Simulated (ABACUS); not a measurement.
**Single-point calculation at one volume of an equation of state, with input and output: GaP (part 1 of 2)**

System: GaP (F-43m, 2 atoms in the cell).
Method: Kohn-Sham DFT of a periodic cell, TASK, SG15 ONCV 1.2 PBE, no spin polarisation (ABACUS 3.10.1).

The structure derives from an entry of the Crystallography Open Database. It belongs to a series of runs on one base structure; here: volume scaled by 0.94.

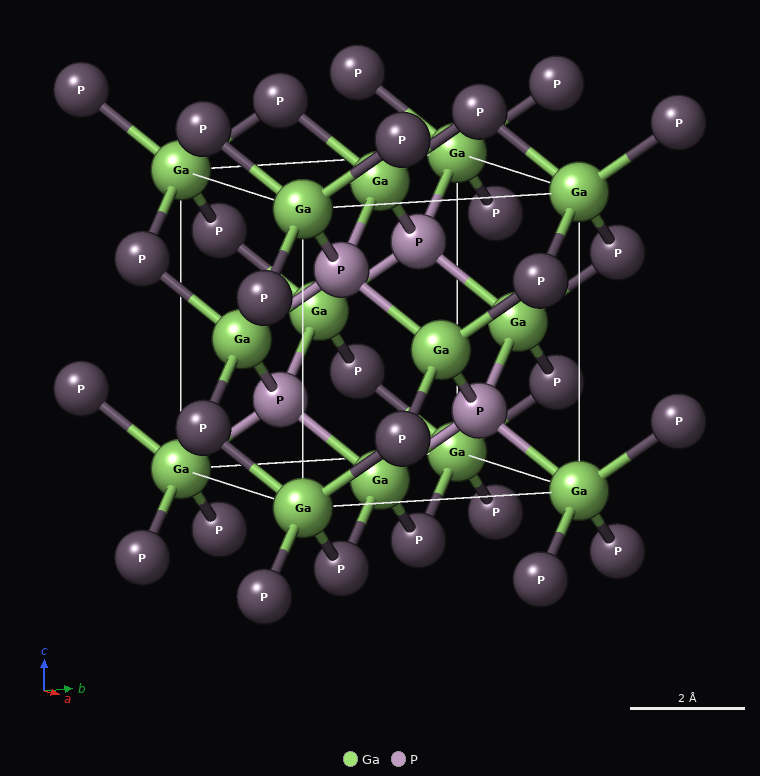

The structure as given in the input (ball-and-stick view of the cell 4 times as large as that of the calculation, set on its symmetry axes, seen slightly off an axis; neighbours outside the cell are drawn fainter). Near neighbours in the crystal (not all of them lie inside the picture): Ga has 4 P at 2.31 Å; P has 4 Ga at 2.31 Å.

**The input**
```python
"""ABACUS run from a structure file: ASE reads it, the script writes STRU, KPT and INPUT."""
import re
import subprocess
from ase.io import read
from ase.units import Bohr

atoms = read("POSCAR")
atoms = atoms[(-atoms.numbers).argsort(kind="stable")]  # ABACUS lists atoms element by element
pseudo = {'Ga': 'Ga_ONCV_PBE-1.2.upf', 'P': 'P_ONCV_PBE-1.2.upf'}
orbital = {}
magmoms = None
kmesh = [5, 5, 5]
params = {
    'suffix': 'GaP',
    'calculation': 'scf',
    'basis_type': 'pw',
    'pseudo_dir': './',
    'symmetry': 1,
    'dft_functional': 'MGGA_X_TASK+LDA_C_PW',
    'ecutwfc': 94,
    'pseudo_rcut': 10,
    'nspin': 1,
    'nbands': 13,
    'ks_solver': 'dav',
    'smearing_method': 'fd',
    'smearing_sigma': 0.00367493,
    'scf_thr': 1e-08,
    'scf_nmax': 100,
    'mixing_type': 'broyden',
    'mixing_beta': 0.7,
    'cal_force': 1,
    'cal_stress': 1,
    'mixing_tau': 1,
    'kpar': 4,
}

symbols = atoms.get_chemical_symbols()
elements = list(dict.fromkeys(symbols))
lines = ["ATOMIC_SPECIES"] + [f"{e} {atoms.get_masses()[symbols.index(e)]:.4f} {pseudo[e]}" for e in elements]
if orbital:
    lines += ["", "NUMERICAL_ORBITAL"] + [orbital[e] for e in elements]
lines += ["", "LATTICE_CONSTANT", f"{1 / Bohr:.10f}", "", "LATTICE_VECTORS"]
lines += [" ".join(f"{x:.10f}" for x in v) for v in atoms.cell]
lines += ["", "ATOMIC_POSITIONS", "Direct"]
for e in elements:
    lines += ["", e, "0.0", str(symbols.count(e))]
    for i, p in enumerate(atoms.get_scaled_positions(wrap=False)):
        if symbols[i] == e:
            mag = "" if magmoms is None else " mag " + " ".join(str(x) for x in (magmoms[i] if isinstance(magmoms[i], list) else [magmoms[i]]))
            lines.append(" ".join(f"{x:.10f}" for x in p) + " 1 1 1" + mag)
open("STRU", "w").write("\n".join(lines) + "\n")
open("KPT", "w").write("K_POINTS\n0\nGamma\n%d %d %d 0 0 0\n" % tuple(kmesh))
open("INPUT", "w").write("INPUT_PARAMETERS\n" + "".join(f"{k:<20s}{v}\n" for k, v in params.items()))

done = subprocess.run(['mpirun', '-np', '4', 'abacus'])
if done.returncode:
    raise SystemExit(done.returncode)
log = open("OUT.GaP/running_scf.log").read()
print("final energy (eV):", re.findall(r"FINAL_ETOT_IS (\S+)", log))
```

**File POSCAR**
```
GaP
1.0
    0.0000000000      2.6696170428      2.6696170428
    2.6696170428      0.0000000000      2.6696170428
    2.6696170428      2.6696170428      0.0000000000
Ga P
1 1
Direct
    0.0000000000      0.0000000000      0.0000000000
    0.7500000000      0.7500000000      0.7500000000
```

**File INPUT**
```
INPUT_PARAMETERS
suffix              GaP
calculation         scf
basis_type          pw
pseudo_dir          ./
symmetry            1
dft_functional      MGGA_X_TASK+LDA_C_PW
ecutwfc             94
pseudo_rcut         10
nspin               1
nbands              13
ks_solver           dav
smearing_method     fd
smearing_sigma      0.00367493
scf_thr             1e-08
scf_nmax            100
mixing_type         broyden
mixing_beta         0.7
cal_force           1
cal_stress          1
mixing_tau          1
kpar                4
```

**File STRU**
```
ATOMIC_SPECIES
Ga 69.7230 Ga_ONCV_PBE-1.2.upf
P 30.9738 P_ONCV_PBE-1.2.upf

LATTICE_CONSTANT
1.8897261258

LATTICE_VECTORS
0.0000000000 2.6696170428 2.6696170428
2.6696170428 0.0000000000 2.6696170428
2.6696170428 2.6696170428 0.0000000000

ATOMIC_POSITIONS
Direct

Ga
0.0
1
0.0000000000 0.0000000000 -0.0000000000 1 1 1

P
0.0
1
0.7500000000 0.7500000000 0.7500000000 1 1 1
```

**File KPT**
```
K_POINTS
0
Gamma
5 5 5 0 0 0
```

Launched with:
```bash
OMP_NUM_THREADS=1 python run_abacus.py > log
```

**Log**
```
ABACUS v3.10.1

               Atomic-orbital Based Ab-initio Computation at UStc

 ------------------------------------------------------------------------------------

 READING GENERAL INFORMATION
                           global_out_dir = OUT.GaP/
                           global_in_card = INPUT
                               pseudo_dir = ./
                              orbital_dir =
                                    DSIZE = 4
                                    GSIZE = 1

 READING UNITCELL INFORMATION
                                    ntype = 2
                  lattice constant (Bohr) = 1.88973
              lattice constant (Angstrom) = 1

 READING ATOM TYPE 1
                               atom label = Ga
                      L=0, number of zeta = 1
                      L=1, number of zeta = 1
                      L=2, number of zeta = 1
             number of atom for this type = 1

 READING ATOM TYPE 2
                               atom label = P
                      L=0, number of zeta = 1
                      L=1, number of zeta = 1
                      L=2, number of zeta = 1
             number of atom for this type = 1

                        TOTAL ATOM NUMBER = 2
DIRECT COORDINATES
    atom                   x                   y                   z     mag                  vx                  vy                  vz
taud_Ga1            0.0000000000        0.0000000000        0.0000000000  0.0000        0.0000000000        0.0000000000        0.0000000000
taud_P1            0.7500000000        0.7500000000        0.7500000000  0.0000        0.0000000000        0.0000000000        0.0000000000

                          Volume (Bohr^3) = 256.787
                             Volume (A^3) = 38.0519

 Lattice vectors: (Cartesian coordinate: in unit of a_0)
                   +0            +2.66962            +2.66962
             +2.66962                  +0            +2.66962
             +2.66962            +2.66962                  +0
 Reciprocal vectors: (Cartesian coordinate: in unit of 2 pi/a_0)
            -0.187293           +0.187293           +0.187293
            +0.187293           -0.187293           +0.187293
            +0.187293           +0.187293           -0.187293
 The esolver type has been set to : ksdft_pw

                PAO radial cut off (Bohr) = 10

 Read in pseudopotential file is Ga_ONCV_PBE-1.2.upf
                     pseudopotential type = NC
          exchange-correlation functional = PBE
                 nonlocal core correction = 0
                        valence electrons = 13
                                     lmax = 2
                           number of zeta = 0
                     number of projectors = 6
                           L of projector = 0
                           L of projector = 0
                           L of projector = 1
                           L of projector = 1
                           L of projector = 2
                           L of projector = 2
 XC functional updated to : MGGA_X_TASK+LDA_C_PW
          exchange-correlation functional = MGGA_X_TASK+LDA_C_PW
                PAO radial cut off (Bohr) = 10

 Read in pseudopotential file is P_ONCV_PBE-1.2.upf
                     pseudopotential type = NC
          exchange-correlation functional = PBE
                 nonlocal core correction = 0
                        valence electrons = 5
                                     lmax = 1
                           number of zeta = 0
                     number of projectors = 4
                           L of projector = 0
                           L of projector = 0
                           L of projector = 1
                           L of projector = 1
 XC functional updated to : MGGA_X_TASK+LDA_C_PW
          exchange-correlation functional = MGGA_X_TASK+LDA_C_PW
     initial pseudo atomic orbital number = 0

 SETUP THE ELECTRONS NUMBER
            electron number of element Ga = 13
      total electron number of element Ga = 13
             electron number of element P = 5
       total electron number of element P = 5
            AUTOSET number of electrons:  = 18
                           occupied bands = 9
                                   NBANDS = 13
                                   NLOCAL = 18

%%%%%%%%%%%%%%%%%%%%%%%%%%%%%%%%%%%%%%%%%%%%%%%%%%%%%%%%%%%%%%%%%%%%%%%%%%%%%%%%%%%%%%%%%%%%%%%%%%%%%%%%%%
 Warning: the number of valence electrons in pseudopotential > 3 for Ga: [Ar] 3d10 4s2 4p1
 Pseudopotentials with additional electrons can yield (more) accurate outcomes, but may be less efficient.
 If you're confident that your chosen pseudopotential is appropriate, you can safely ignore this warning.
%%%%%%%%%%%%%%%%%%%%%%%%%%%%%%%%%%%%%%%%%%%%%%%%%%%%%%%%%%%%%%%%%%%%%%%%%%%%%%%%%%%%%%%%%%%%%%%%%%%%%%%%%%

 SETUP THE PLANE WAVE BASIS
 energy cutoff for charge/potential (unit:Ry) = 376
            fft grid for charge/potential = [ 45, 45, 45 ]
                        fft grid division = [ 1, 1, 1 ]
        big fft grid for charge/potential = [ 45, 45, 45 ]
                                     nbxx = 91125
                                     nrxx = 91125

 SETUP PLANE WAVES FOR CHARGE/POTENTIAL
                    number of plane waves = 31415
                         number of sticks = 1309

 PARALLEL PW FOR CHARGE/POTENTIAL
     PROC   COLUMNS(POT)             PW
        1           1309          31415
 --------------- sum -------------------
        1           1309          31415
                            number of |g| = 325
                                  max |g| = 33.9561
                                  min |g| = 0

----------- Double Check Mixing Parameters Begin ------------
mixing_type: broyden
mixing_beta: 0.7
mixing_gg0: 1
mixing_gg0_min: 0.1
mixing_ndim: 8
----------- Double Check Mixing Parameters End ------------

 LATTICE VECTORS: (CARTESIAN COORDINATE: IN UNIT OF A0)
                   +0            +2.66962            +2.66962
             +2.66962                  +0            +2.66962
             +2.66962            +2.66962                  +0
                       right hand lattice = 1
                                   NORM_A = 3.77541
                                   NORM_B = 3.77541
                                   NORM_C = 3.77541
                           ALPHA (DEGREE) = 60
                           BETA  (DEGREE) = 60
                           GAMMA (DEGREE) = 60

 The lattice vectors have been changed (STRU_SIMPLE.cif)

(for optimal symmetric configuration:)
                             BRAVAIS TYPE = 3
                     BRAVAIS LATTICE NAME = 03. Cubic F (face-centered)
                                    ibrav = 3
                                    IBRAV = 3
                                  BRAVAIS = FACE CENTERED CUBIC
                       LATTICE CONSTANT A = 5.33923
Original cell was already a primitive cell.
                        ROTATION MATRICES = 48
              PURE POINT GROUP OPERATIONS = 24
                   SPACE GROUP OPERATIONS = 24
                                       C2 = 3
                                       C3 = 8
                                       C4 = 0
                                       C6 = 0
                                       S1 = 6
                                       S3 = 0
                                       S4 = 6
                                       S6 = 0
                              POINT GROUP = T_d
                                       C2 = 3
                                       C3 = 8
                                       C4 = 0
                                       C6 = 0
                                       S1 = 6
                                       S3 = 0
                                       S4 = 6
                                       S6 = 0
               POINT GROUP IN SPACE GROUP = T_d

 SETUP K-POINTS
                                    nspin = 1
                   Input type of k points = Monkhorst-Pack(Gamma)
                                   nkstot = 125
                       right hand lattice = 1
(for reciprocal lattice: )
                             BRAVAIS TYPE = 2
                     BRAVAIS LATTICE NAME = 02. Cubic I (body-centered)
                                    ibrav = 2
                       right hand lattice = 1
(for k-lattice: )
                             BRAVAIS TYPE = 2
                     BRAVAIS LATTICE NAME = 02. Cubic I (body-centered)
                                    ibrav = 2
                       right hand lattice = 1
                        ROTATION MATRICES = 48
                               nkstot_ibz = 10
K-POINTS REDUCTION ACCORDING TO SYMMETRY
     IBZ    DIRECT_X    DIRECT_Y    DIRECT_Z  WEIGHT  ibz2bz
       1  0.00000000  0.00000000  0.00000000  0.0080       0
       2  0.20000000  0.20000000  0.20000000  0.0640       1
       3  0.40000000  0.40000000  0.40000000  0.0640       2
       4  0.20000000  0.20000000  0.00000000  0.0480       6
       5  0.40000000  0.40000000  0.20000000  0.1920       7
       6 -0.40000000  0.40000000  0.40000000  0.1920       8
       7  0.40000000  0.20000000  0.20000000  0.0960       9
       8  0.40000000  0.40000000  0.00000000  0.0480      12
       9 -0.20000000  0.40000000  0.40000000  0.0960      13
      10 -0.40000000  0.40000000  0.20000000  0.1920      38

                               nkstot now = 10
[... K-POINTS DIRECT COORDINATES: 10 rows ...]

           k-point number in this process = 3
       minimum distributed K point number = 2
[... stars of the k points ...]

[... K-POINTS CARTESIAN COORDINATES: 3 rows ...]

[... K-POINTS DIRECT COORDINATES: 3 rows ...]
```
